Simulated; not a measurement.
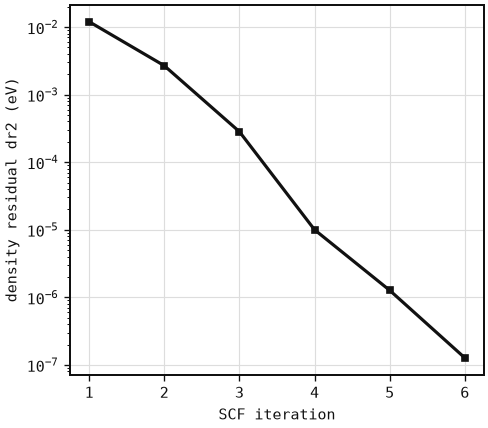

The plot shows the SCF iterations of a calculation: density residual dr2. The starting density is a sum of atomic densities corrected by a trained network.

HgTe (6 atoms in the cell), run with an electronic-structure code.

```
crystal:
  lattice:
    - [4.7367372624, 0.0, 0.0]
    - [-2.3683686312, 4.1021348003, 0.0]
    - [0.0, 0.0, 9.6525758864]
  atoms:
    - { symbol: Hg, position: [0.6441468954, 0.6441468954, 0.0] }
    - { symbol: Hg, position: [0.3558531046, 0.0, 0.6666666667] }
    - { symbol: Hg, position: [0.0, 0.3558531046, 0.3333333333] }
    - { symbol: Te, position: [0.5411585444, 0.5411585444, 0.5] }
    - { symbol: Te, position: [0.4588414556, 0.0, 0.1666666667] }
    - { symbol: Te, position: [0.0, 0.4588414556, 0.8333333333] }
basis:
  ecutwfc: 420
  precision: f64
kpoints:
  mp_grid: { grid: [18, 18, 6] }
hamiltonian:
  xc: pbesol
scf:
  occupations: { method: gaussian, width: 0.03 }
  eigensolver: { kind: davidson }
output:
  forces: true
  eigenvalues: true
  stress: true
```

Command:
```bash
dft run input.yaml --threads 2 --pin off --max-ram 5120MiB --backend cpu --events-out ev --progress --plain --runs-dir out
```

### Did the calculation converge?

It did not finish: the time limit cut it off after 6 iterations. The residual is still falling at the last step (down to 1.3 × 10⁻⁷).

### What is the residual at the start and at the end?

It starts near 0.01 and ends near 10⁻⁷ eV.

The run behind this (6 atoms in its input) was stopped at its time limit after 2.4 min of wall time on 2 threads of Intel Xeon Platinum 8259CL (Skylake/Cascade Lake), with a peak memory of 1.3 GiB. The host was shared with other jobs. The program was a development build.
